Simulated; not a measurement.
**Single-point calculation of LiHf$_{16}$Te$_{48}$ (charge +1) (part 1 of 2)**

The run: single-point calculation of LiHf$_{16}$Te$_{48}$ (defect cell, 65 atoms in the cell, total charge +1). Method and program: DFT PBE, scalar-relativistic, plane waves, PAW, spin-polarised.

The structure derives from a Materials Project entry.

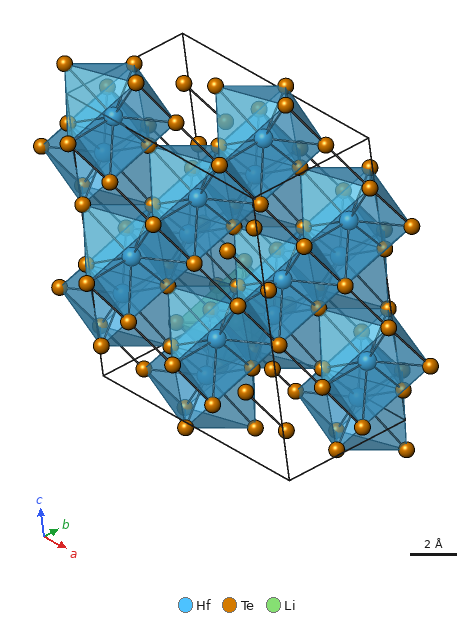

Figure 1. The input geometry (polyhedral view of the cell of the calculation, seen slightly off an axis; polyhedra are completed across the faces of the cell). An atom can appear more than once, as a periodic image.

**Input**
```yaml
crystal:
  lattice:
    - [-4.527647, 3.984508, -10.321598]
    - [-7.365859, 3.984508, 10.321598]
    - [11.893506, 7.969015, 1.0e-06]
  atoms:
    - { symbol: Hf, position: [0.7806429033, 0.9484521873, 0.0102661821] }
    - { symbol: Hf, position: [0.2787215079, 0.4447299608, 0.0098207385] }
    - { symbol: Hf, position: [0.0306782309, 0.1988839352, 0.2608574205] }
    - { symbol: Hf, position: [0.5321409584, 0.6982548093, 0.2630038026] }
    - { symbol: Hf, position: [0.2798642474, 0.4491373915, 0.5105136442] }
    - { symbol: Hf, position: [0.7801750127, 0.9491865012, 0.5107792187] }
    - { symbol: Hf, position: [0.52998472, 0.6990174824, 0.7602796706] }
    - { symbol: Hf, position: [0.0293449308, 0.1982885284, 0.7600842118] }
    - { symbol: Hf, position: [0.9659756086, 0.8015915179, 0.2396158467] }
    - { symbol: Hf, position: [0.4670608757, 0.3051395888, 0.2391716308] }
    - { symbol: Hf, position: [0.2152264383, 0.0530282211, 0.4909210506] }
    - { symbol: Hf, position: [0.7163570935, 0.5527353965, 0.4889304065] }
    - { symbol: Hf, position: [0.465462884, 0.3014935227, 0.7384973982] }
    - { symbol: Hf, position: [0.9648853069, 0.8025835933, 0.7368098441] }
    - { symbol: Hf, position: [0.7133514271, 0.5501827042, 0.9885401299] }
    - { symbol: Hf, position: [0.2157960285, 0.0528102843, 0.9880523206] }
    - { symbol: Te, position: [0.9835925278, 0.6693317804, 0.0395973318], spin: 0.2 }
    - { symbol: Te, position: [0.4873657913, 0.1739648417, 0.0409311315] }
    - { symbol: Te, position: [0.2397922249, 0.9263283664, 0.2960851448] }
    - { symbol: Te, position: [0.7379414197, 0.4239402535, 0.2921913474] }
    - { symbol: Te, position: [0.4868846278, 0.1744861948, 0.5420403321] }
    - { symbol: Te, position: [0.9878465289, 0.6728008033, 0.5416392453] }
    - { symbol: Te, position: [0.7362035089, 0.423303312, 0.791267621] }
    - { symbol: Te, position: [0.238304741, 0.9241304011, 0.7914261052] }
    - { symbol: Te, position: [0.7593637017, 0.0760288391, 0.2077267272] }
    - { symbol: Te, position: [0.2590232206, 0.5774893231, 0.2069997921] }
    - { symbol: Te, position: [0.0083186211, 0.32806735, 0.4570107483] }
    - { symbol: Te, position: [0.5085763873, 0.8276049521, 0.4583379716] }
    - { symbol: Te, position: [0.2588182551, 0.5764378987, 0.707878678] }
    - { symbol: Te, position: [0.757852224, 0.0792678057, 0.7069201648] }
    - { symbol: Te, position: [0.5090191527, 0.8296869957, 0.9566468098] }
    - { symbol: Te, position: [0.0077790036, 0.3257195847, 0.9574129065] }
    - { symbol: Te, position: [0.7218575005, 0.772513562, 0.1295346496] }
    - { symbol: Te, position: [0.2188891566, 0.2716851325, 0.1290500057] }
    - { symbol: Te, position: [0.9695915051, 0.0223100069, 0.3790617649] }
    - { symbol: Te, position: [0.4698553345, 0.5236523146, 0.3800884679] }
    - { symbol: Te, position: [0.2190723181, 0.2730319915, 0.6294179312] }
    - { symbol: Te, position: [0.718758286, 0.7727140837, 0.6286533922] }
    - { symbol: Te, position: [0.4689361153, 0.5208394982, 0.8776240606] }
    - { symbol: Te, position: [0.9692742262, 0.0221877059, 0.8789845748] }
    - { symbol: Te, position: [0.0263417714, 0.978910163, 0.1204649781], spin: 0.2 }
    - { symbol: Te, position: [0.5259257514, 0.4786313031, 0.1203358784] }
    - { symbol: Te, position: [0.2767232636, 0.230608446, 0.3711494066] }
    - { symbol: Te, position: [0.7772804789, 0.7294961403, 0.3716959577] }
    - { symbol: Te, position: [0.5258980183, 0.4796043545, 0.6201365734] }
    - { symbol: Te, position: [0.0254153226, 0.9787835352, 0.6207132127] }
    - { symbol: Te, position: [0.7747457876, 0.728648246, 0.8694424865] }
    - { symbol: Te, position: [0.2750613263, 0.2272230928, 0.8694501508] }
    - { symbol: Te, position: [0.8696520253, 0.5459086284, 0.1652670731] }
    - { symbol: Te, position: [0.3738729008, 0.050893711, 0.1665176163] }
    - { symbol: Te, position: [0.1197044454, 0.796046534, 0.4154213067] }
    - { symbol: Te, position: [0.6201037681, 0.2971779834, 0.4144028366] }
    - { symbol: Te, position: [0.370453255, 0.0459707075, 0.6639214281] }
    - { symbol: Te, position: [0.8699162989, 0.5468024384, 0.6642993044] }
    - { symbol: Te, position: [0.6203173338, 0.2956931966, 0.9136976257] }
    - { symbol: Te, position: [0.1177815215, 0.7942888294, 0.9102101476], spin: 0.2 }
    - { symbol: Te, position: [0.8734682873, 0.2042713305, 0.0862633744] }
    - { symbol: Te, position: [0.3857806146, 0.699974768, 0.0818131505] }
    - { symbol: Te, position: [0.125903781, 0.4551412939, 0.3343741793] }
    - { symbol: Te, position: [0.6237157875, 0.9534203591, 0.3354221285] }
    - { symbol: Te, position: [0.3729986515, 0.7051976163, 0.5863968799] }
    - { symbol: Te, position: [0.875751549, 0.2049360895, 0.5845194772] }
    - { symbol: Te, position: [0.6266225785, 0.9554193516, 0.8345398526] }
    - { symbol: Te, position: [0.1243376078, 0.4543188609, 0.8366386243] }
    - { symbol: Li, position: [0.2356237744, 0.8088780171, 0.1008457182], spin: 0.2 }
magnetization:
  spin_polarized: true
total_charge: 1
basis:
  ecutwfc: 420
  fft_grid_basis: typed
kpoints:
  mp_grid: { grid: [1, 1, 1] }
hamiltonian:
  xc: pbe
  pseudopotentials: { kind: paw }
scf:
  occupations: { method: gaussian, width: 0.05 }
output:
  forces: true
  stress: false
  eigenvalues: true
  bader: true
  write_density: true
  volumetric_format: npy
  populations: true
```

Hardware: 8 threads of Intel Xeon (Sapphire Rapids), 32 GiB of memory available, shared host.

Run as:
```bash
dft run input.yaml --threads 8 --pin off --max-ram 16384MiB --backend cpu --events-out ev --progress --plain --runs-dir out
```

**The program's output**
```
Engine: dft, x86_64-unknown-linux-gnu
Pseudopotentials: kind: paw
Pseudopotential: Hf, paw, valence charge 26, recommended cutoff 420 eV (normal), Hf.paw
Pseudopotential: Te, paw, valence charge 16, recommended cutoff 420 eV (normal), Te.paw
Pseudopotential: Li, paw, valence charge 3, recommended cutoff 420 eV (normal), Li.paw
Functional definition: PBE
  parameter kappa = 0.804
  parameter beta = 0.06672455060314922
  exchange = pbe_x(kappa = kappa, mu = beta*pi^2/3)
  correlation = pbe_c(beta = beta)
Crystal: 65 atoms, lattice volume = 1956.553 Å³
Basis set: ecut = 420 eV, 38223 PW (Γ), exchange–correlation on 160×180×192 points (8 copies of the dense FFT grid, shifted against one another)
Bands: 713, of which v1, the nominal top of the filled ones, is band 593 counted from 1 (592 counted from 0)
Symmetry: 1 space group operations
Space group: P1 (ITA 1), of the structure as read, at distance tolerance 1.3e-4 Å
Magnetic group: BNS 1.1 (UNI 1), of the structure as read, at distance tolerance 1.3e-4 Å
k-points: 1
Non-local potential: Hf, projectors of the file, l = 0: 3, l = 1: 2, l = 2: 2, l = 3: 3
Non-local potential: Te, projectors of the file, l = 0: 2, l = 1: 2, l = 2: 2, l = 3: 2
Non-local potential: Li, projectors of the file, l = 0: 3, l = 1: 2, l = 2: 1
PAW form: soft (Blöchl's): semilocal exchange-correlation on the pseudo side does not see the compensation charge
PAW one-centre angular grid: Hf, 590 points (default); XC on 64 Gauss nodes
PAW one-centre angular grid: Te, 590 points (default); XC on 64 Gauss nodes
PAW one-centre angular grid: Li, 110 points (default); XC on 64 Gauss nodes
Initial density: superposition of atomic densities (chi_scale 0.1, normalization cell, long waves kept (reshape's long-wave potential 0.38 eV rms))
Starting moments: Σ|m| = 0.8 μB on 4 of 65 sites
Initial wavefunctions: pseudopotential atomic-orbital guess
Functional: x = pbe(κ = 0.804, μ = 0.2195149727645171), c = pbe(β = 0.06672455060314922)
SCF iter   1: F=—  HF=-586889.744980 eV  |F-HF|=—  |Δ(HF+E_count)|=         —  Δρ=3.26e-2 (↑3.26e-2 ↓3.25e-2)  dr2=4.91e2  dr2_m=9.42e-3  M=0.090 μB ∫|m|=0.180 μB  β_m=0.30  ethr=3.10e-3  ⟨swp⟩=6.0  Hψ=4982  notcnv=0
Mixer restart at iter 1: flushing history
preconditioner: auto → Kerker (q_TF=auto, 2.510 Å⁻¹)  [metal: Δε(μ)=0.043 eV  Ē_g=11.531 eV  σ=0.050 eV  W_gap=0.45  n_scr=526 (ndim 8)  ℏωp=20.1 eV  f_vac=0.054  D(μ)=43.24/eV (n_scr^D=272)]
spin=Collinear: Kerker preconditioning applied to the charge; magnetization (m = ρ↑ − ρ↓) channel mixes plain (no charge-response kernel on spin).
SCF iter   2: F=—  HF=-586856.512629 eV  |F-HF|=—  |Δ(HF+E_count)|=    3.32e1  Δρ=1.78e-2 (↑1.78e-2 ↓1.78e-2)  dr2=1.78e2  dr2_m=4.88e-3  M=0.145 μB ∫|m|=0.194 μB  β_m=0.44  ethr=3.10e-3  ⟨swp⟩=3.0  Hψ=2180  notcnv=0  defer=224
preconditioner: auto → Resta (q_TF=auto, 2.510 Å⁻¹)  ε∞=4.3  [insulator: Δε(μ)=0.233 eV  Ē_g=11.042 eV  σ=0.050 eV  W_gap=0.55  n_scr=526 (ndim 8)  ℏωp=20.1 eV  f_vac=0.043  D(μ)=59.85/eV (n_scr^D=430)  ε∞_Penn≈4.3]
spin=Collinear: Resta preconditioning applied to the charge; magnetization (m = ρ↑ − ρ↓) channel mixes plain (no charge-response kernel on spin).
SCF iter   3: F=—  HF=-586836.558506 eV  |F-HF|=—  |Δ(HF+E_count)|=    2.00e1  Δρ=5.63e-3 (↑5.62e-3 ↓5.63e-3)  dr2=6.05e0  dr2_m=7.73e-4  M=0.093 μB ∫|m|=0.125 μB  β_m=0.45  ethr=3.10e-3  ⟨swp⟩=3.0  Hψ=2020  notcnv=0  defer=224
SCF iter   4: F=—  HF=-586835.802965 eV  |F-HF|=—  |Δ(HF+E_count)|=   7.56e-1  Δρ=3.27e-3 (↑3.24e-3 ↓3.27e-3)  dr2=1.27e0  dr2_m=2.22e-4  M=0.060 μB ∫|m|=0.085 μB  β_m=0.62  ethr=5.10e-4  ⟨swp⟩=3.0  Hψ=2840  notcnv=0  defer=224
SCF iter   5: F=—  HF=-586835.882842 eV  |F-HF|=—  |Δ(HF+E_count)|=   7.99e-2  Δρ=1.33e-3 (↑1.32e-3 ↓1.33e-3)  dr2=4.72e-1  dr2_m=6.58e-6  M=0.029 μB ∫|m|=0.039 μB  β_m=0.61  ethr=1.07e-4  ⟨swp⟩=2.0  Hψ=2628  notcnv=0  defer=224
SCF iter   6: F=—  HF=-586835.856339 eV  |F-HF|=—  |Δ(HF+E_count)|=   2.65e-2  Δρ=6.94e-4 (↑6.91e-4 ↓6.94e-4)  dr2=1.89e-1  dr2_m=1.25e-6  M=0.020 μB ∫|m|=0.026 μB  β_m=0.58  ethr=3.98e-5  ⟨swp⟩=2.0  Hψ=2016  notcnv=0  defer=224
SCF iter   7: F=—  HF=-586835.847812 eV  |F-HF|=—  |Δ(HF+E_count)|=   8.53e-3  Δρ=2.63e-4 (↑2.63e-4 ↓2.63e-4)  dr2=1.25e-2  dr2_m=5.51e-7  M=0.015 μB ∫|m|=0.018 μB  β_m=0.63  ethr=1.59e-5  ⟨swp⟩=2.0  Hψ=1848  notcnv=0  defer=224
SCF iter   8: F=—  HF=-586835.855105 eV  |F-HF|=—  |Δ(HF+E_count)|=   7.29e-3  Δρ=1.64e-4 (↑1.64e-4 ↓1.64e-4)  dr2=6.39e-3  dr2_m=1.92e-7  M=0.012 μB ∫|m|=0.014 μB  β_m=0.75  ethr=1.06e-6  ⟨swp⟩=2.0  Hψ=2614  notcnv=0  defer=224
SCF iter   9: F=—  HF=-586835.858488 eV  |F-HF|=—  |Δ(HF+E_count)|=   3.38e-3  Δρ=1.07e-4 (↑1.07e-4 ↓1.07e-4)  dr2=8.23e-3  dr2_m=6.77e-8  M=0.008 μB ∫|m|=0.009 μB  β_m=0.63  ethr=5.39e-7  ⟨swp⟩=2.0  Hψ=2614  notcnv=0  defer=224
SCF iter  10: F=—  HF=-586835.858062 eV  |F-HF|=—  |Δ(HF+E_count)|=   4.26e-4  Δρ=3.34e-5 (↑3.34e-5 ↓3.33e-5)  dr2=2.10e-4  dr2_m=4.20e-8  M=0.006 μB ∫|m|=0.007 μB  β_m=0.68  ethr=5.39e-7  ⟨swp⟩=2.0  Hψ=2002  notcnv=0  defer=224
SCF iter  11: F=—  HF=-586835.858192 eV  |F-HF|=—  |Δ(HF+E_count)|=   1.30e-4  Δρ=1.82e-5 (↑1.82e-5 ↓1.82e-5)  dr2=7.76e-5  dr2_m=2.30e-8  M=0.005 μB ∫|m|=0.006 μB  β_m=0.70  ethr=1.77e-8  ⟨swp⟩=2.0  Hψ=2614  notcnv=0  defer=224
SCF iter  12: F=—  HF=-586835.858205 eV  |F-HF|=—  |Δ(HF+E_count)|=   1.28e-5  Δρ=9.74e-6 (↑9.74e-6 ↓9.62e-6)  dr2=2.73e-5  dr2_m=1.35e-8  M=0.004 μB ∫|m|=0.004 μB  β_m=0.67  ethr=6.54e-9  ⟨swp⟩=2.0  Hψ=2296  notcnv=0  defer=224
SCF iter  13: F=—  HF=-586835.858213 eV  |F-HF|=—  |Δ(HF+E_count)|=   7.47e-6  Δρ=4.90e-6 (↑4.90e-6 ↓4.88e-6)  dr2=4.19e-6  dr2_m=7.93e-9  M=0.003 μB ∫|m|=0.003 μB  β_m=0.69  ethr=2.30e-9  ⟨swp⟩=2.0  Hψ=2614  notcnv=0  defer=224
SCF iter  14: F=—  HF=-586835.858215 eV  |F-HF|=—  |Δ(HF+E_count)|=   2.72e-6  Δρ=2.22e-6 (↑2.22e-6 ↓2.19e-6)  dr2=1.24e-6  dr2_m=4.22e-9  M=0.002 μB ∫|m|=0.002 μB  β_m=0.65  ethr=3.53e-10  ⟨swp⟩=2.0  Hψ=2608  notcnv=0  defer=224
SCF iter  15: F=—  HF=-586835.858216 eV  |F-HF|=—  |Δ(HF+E_count)|=   3.95e-7  Δρ=1.36e-6 (↑1.36e-6 ↓1.31e-6)  dr2=5.35e-7  dr2_m=2.78e-9  M=0.002 μB ∫|m|=0.002 μB  β_m=0.64  ethr=1.05e-10  ⟨swp⟩=2.0  Hψ=2608  notcnv=0  defer=224
SCF iter  16: F=—  HF=-586835.858216 eV  |F-HF|=—  |Δ(HF+E_count)|=   1.26e-7  Δρ=8.74e-7 (↑8.74e-7 ↓8.60e-7)  dr2=2.94e-7  dr2_m=1.80e-9  M=0.001 μB ∫|m|=0.002 μB  β_m=0.61  ethr=4.51e-11  ⟨swp⟩=2.0  Hψ=2000  notcnv=0  defer=224
SCF iter  17: F=-586835.858216 eV  HF=-586835.858216 eV  |F-HF|=1.43e-8  |Δ(HF+E_count)|=   4.07e-8  Δρ=5.10e-7 (↑4.96e-7 ↓5.10e-7)  dr2=5.04e-8  dr2_m=1.15e-9  M=0.001 μB ∫|m|=0.001 μB  ethr=8.43e-12  ⟨swp⟩=11.0  Hψ=7520  notcnv=0
SCF 1 converged in 17 iterations: F = -586835.858216 eV  dr2 = 5.04e-8
  greatest PAW one-centre occupation: 1.000 electrons in one spin orbital (limit 2), on the Li atom at site 64 (counted from 0), in its partial waves of l = 0
```

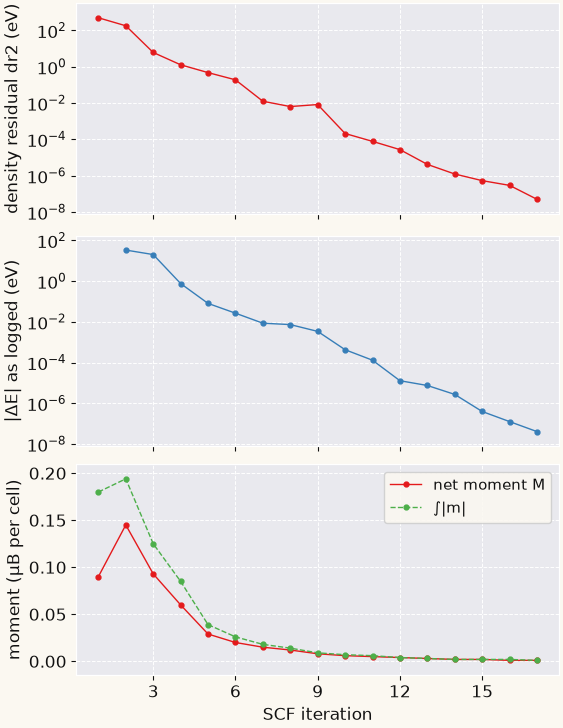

Figure 2. Convergence of the self-consistent field: density residual dr2, size of the energy change and magnetic moment against the SCF iteration. The residual falls almost steadily, with no more than small rises. The net moment goes from 0.1 to 0.0 μB per cell, and ∫|m| falls to zero.

```
iteration 17: the least curvature of the free energy that was read at this close is 0.295 (0.408 in the run's own bands): not negative
WARN: the starting moments were not kept: the SCF closed with an absolute magnetisation of 1.3e-3 μB, where they sum to 0.8 μB in size (4 sites). That is at most 0.1 of that sum. Measured as dr2_m measures the in/out step, that magnetisation stands 6.6e-9 eV from none, at or under the dr2_threshold of 1.0e-7 eV: it is no larger than a step whose dr2_m would equal this threshold. The system may hold no moment; this SCF shows only that its start led to no more than that. To try another start: raise the starting moments (crystal.atoms[].spin, magnetization.per_species, magnetization.initial_magnetization, or on a non-collinear deck that types none of these the spinor_matrix: blocks that start its atoms; where the total moment is fixed, keep their sum and leave initial_magnetization as it is; typed ones take the place of any that the run laid by itself, positive ones on a crystal's lanthanoids without a Hubbard term where scf.initial_density.shell_occupations: [] is typed) or, if the notice of its spin-set hold's release reads "site moments contracting" or "site moments show no strong build", lengthen the hold (scf.mixing.spin_hold: { on: { confirm: 4 } }). Each may lead to a state that holds a moment. A second SCF, from the converged charge density, with the starting moments and any scf.initial_density.shell_occupations laid on it anew, would have followed, and was not run: the deck does not ask for one (magnetization.retry_lost_moments is false, the default). To let it run, set magnetization.retry_lost_moments: true and run the deck again, where that key's refused combinations let it; where memory then withholds it, that run's warning says so.
SCF converged after 17 iterations
Magnetization: 0.0011 μB (593.0006 up, 592.9994 down)
Absolute magnetization: 0.0013 μB (∫|ρ↑−ρ↓|, with the PAW one-centre terms)
Spin contamination: 0.0000 ħ² per cell (⟨S²⟩ above its minimum at these occupations)
Per-site moments (μB) at R_I (Å): [(1.53784076190376e-7, 1.2077574724318727), (-9.267601369970001e-7, 1.205188264114989), (7.952648446981343e-8, 1.2081605737883958), (-9.807990406868555e-7, 1.2087012326144533), (-4.074484753696335e-7, 1.2083009932403563), (-4.1066054283948965e-7, 1.2090266490747765), (-4.6659105603590675e-7, 1.2076082712654344), (-4.870624722151519e-7, 1.20738596987302), (-6.868102552932812e-7, 1.2187836445400748), (4.898770124467127e-7, 1.2046866430196408), (-4.984868609702607e-7, 1.2035885806669304), (3.005932938356695e-7, 1.207872181883102), (-9.99499012896445e-7, 1.2052134460195918), (6.986660673460136e-7, 1.2074655132288898), (-5.777255961375521e-7, 1.2025832241458287), (4.857202718477148e-7, 1.208603091914977), (7.170512116177587e-6, 1.1385873380935825), (1.3350874044364989e-5, 1.2029743586506443), (7.048722498918672e-6, 1.1370868075170935), (1.3164643418641649e-5, 1.2046866430196408), (1.1617060198939442e-5, 1.2052134460195918), (1.4157488335651347e-5, 1.20535920742704), (1.1932445957443235e-5, 1.2053280596972733), (1.4154578871793211e-5, 1.203209740372024), (1.7493115258179696e-5, 1.2001807692212518), (1.3347673419394373e-5, 1.2144384222950386), (1.2278071450786387e-5, 1.2080519360464763), (1.7130426265380988e-5, 1.2012412084688464), (1.4835053918031045e-5, 1.2020773406170835), (1.204001550800446e-5, 1.2029908591887921), (1.1144395596331184e-5, 1.201234858032797), (1.5927560246647616e-5, 1.202064936541276), (2.2893885401503548e-5, 1.2230381043251297), (2.083947797288903e-5, 1.231580449513002), (2.5224448621837278e-5, 1.2299876979526911), (2.207956691848481e-5, 1.2306215927384407), (2.5605985072420552e-5, 1.2319435618342292), (2.3143312196814917e-5, 1.22593701367782), (2.3144097421893697e-5, 1.2255689766795979), (2.1842825844435926e-5, 1.2280001872308655), (1.786461566673008e-5, 1.2272054257103704), (1.6768030924482036e-5, 1.227365576309599), (2.0216267313364285e-5, 1.2262972836794812), (1.68383375111716e-5, 1.2199959368613544), (2.0686000640524412e-5, 1.2273955967707217), (1.801091254314089e-5, 1.2264511404246474), (2.032385676817688e-5, 1.222675137626046), (1.6160905992584477e-5, 1.228661334244519), (1.2527316203307116e-5, 1.2052526213555603), (8.215972482662545e-6, 1.1631829457620442), (1.3345462536103333e-5, 1.2065388942633382), (1.2686310006776556e-5, 1.2054139765542875), (1.2801750053693342e-5, 1.2069931619284937), (1.2473745462719849e-5, 1.20535920742704), (1.2370012815832954e-5, 1.2058540475613964), (7.621475915810617e-6, 1.1645582988959768), (1.8555699954330005e-5, 1.2001807692212518), (7.56596668287432e-6, 1.1038368657839255), (1.4332912649635e-5, 1.2080519360464763), (1.3707223934195845e-5, 1.2012412084688464), (1.7379796756958052e-5, 1.2020773406170835), (1.056432334363724e-5, 1.2029908591887921), (1.478766426126078e-5, 1.201234858032797), (1.4374773672205063e-5, 1.202064936541276), (1.1056055453002735e-6, 1.1038368657839255)]
Free energy (F): -586835.858216 eV
Harris-Foulkes:  -586835.858216 eV  (|F-HF|=1.43e-8)
Internal energy: -586835.790349 eV  (E = F + TS)
E sigma→0 (E₀):  -586835.824282 eV
Entropy (-TS):   -0.067867 eV (-1.044 meV/atom)
Fermi energy:    10.422043 eV
```

The run behind this (65 atoms in its input) took 3.7 min of wall time on 8 threads of Intel Xeon Platinum 8488C (Sapphire Rapids). The machine was shared with other jobs. The program was a development build.
